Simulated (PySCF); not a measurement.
**SO2 (sulfur dioxide): wB97X-V/STO-3G**

What is the vertical ionisation energy of SO2 (sulfur dioxide) at wB97X-V/STO-3G? The job is set up through a Python script.

The calculation is run with PySCF 2.14.0.

14 further runs of the same task are left out: 7 that didn't finish, 7 set aside as unsound or not needed.

**The experiment to reproduce.**

NIST CCCBDB quotes, for the gas: vertical ionisation energy 12.5 eV.

How close the calculation comes is told below.

## 1. The molecule

SO2 has 3 atoms, charge 0, and is taken as a singlet. SMILES: `O=S=O`. The shape is that of a PBE0-D4/def2-TZVP optimisation.

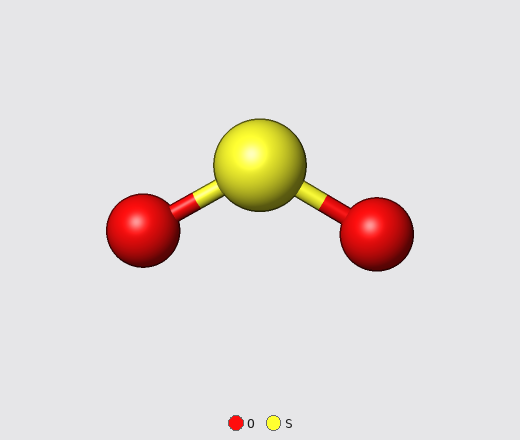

Viewed from a chosen angle; oxygen red, sulfur yellow.

## 2. The energy at wB97X-V/STO-3G

Input file start.xyz:

```xyz
3

O     -0.974420     0.645900    -0.459510
S      0.269520     0.357380     0.186790
O      0.704900    -1.003280     0.272720
```

Input file job.py:

```python
from pyscf import gto, dft

mol = gto.Mole()
mol.atom = 'start.xyz'
mol.verbose = 3
mol.spin = 0
mol.basis = 'sto-3g'
mol.max_memory = 1860
mol.build()

mf = dft.RKS(mol, xc='wb97x-v')
mf.grids.level = 5
mf.nlcgrids.level = 1
mf.conv_tol = 1e-10
mf.kernel()
if not mf.converged:
    mf = mf.newton().run(mf.mo_coeff, mf.mo_occ)

energy = mf.e_tot
print('Final energy', energy)
```

Started as:

```
$ OMP_NUM_THREADS=1 python job.py
```

The program printed:

```text
converged SCF energy = -541.833780090683
Final energy -541.8337800906829
```

It took 9.3 s on 1 thread of AMD EPYC 9R45 (Zen 5), shared host; peak memory 0.19 GiB.

## 3. The doublet cation

Input file mol.xyz:

```xyz
3

O     -0.974420     0.645900    -0.459510
S      0.269520     0.357380     0.186790
O      0.704900    -1.003280     0.272720
```

Input file input.py:

```python
from pyscf import gto, dft

system = gto.M(
    atom='mol.xyz',
    max_memory=1860,
    charge=1,
    basis='sto-3g',
    verbose=3,
    spin=1,
)

myscf = dft.UKS(system)
myscf.xc = 'wb97x-v'
myscf.grids.level = 5
myscf.conv_tol = 1e-10
myscf.nlcgrids.level = 1
myscf.kernel()
if not myscf.converged:
    myscf = myscf.newton().run(myscf.mo_coeff, myscf.mo_occ)

etot = myscf.e_tot
print('Final energy', etot)
```

Started as:

```
$ OMP_NUM_THREADS=1 python input.py
```

The program printed:

```text
WARN: HOMO -0.289081061722726 >= LUMO -0.289081061722725

converged SCF energy = -541.547189696846  <S^2> = 0.76174289  2S+1 = 2.0117086
Final energy -541.5471896968462
```

It took 11 s on 1 thread of AMD EPYC 9R45 (Zen 5), shared host; peak memory 0.2 GiB.

## 4. Summary of results

At wB97X-V/STO-3G:

| quantity | value |
| --- | --- |
| singlet SO2: total energy | -541.83378 Eh |
| singlet SO2: dipole moment | 1.40 D |
| singlet SO2: HOMO energy | -6.05 eV |
| singlet SO2: LUMO energy | 3.54 eV |
| singlet SO2: HOMO–LUMO gap | 9.58 eV |
| doublet cation: total energy | -541.54719 Eh |
| doublet cation: HOMO energy (highest over α and β) | -17.82 eV |
| doublet cation: LUMO energy (lowest over α and β) | -9.50 eV |
| doublet cation: ⟨S²⟩ | 0.762 |
| vertical ionisation energy (to the doublet cation) | 7.799 eV |

What this shows: Removing an electron at fixed nuclei costs 7.80 eV (752 kJ/mol). −ε(HOMO) before ionisation, 6.05 eV, is 1.75 eV below this ionisation energy. The measured vertical value is 12.50 eV (NIST CCCBDB): this level is 4.70 eV (38 %) too low. In a minimal basis such a difference can be off by several eV, whatever the method.
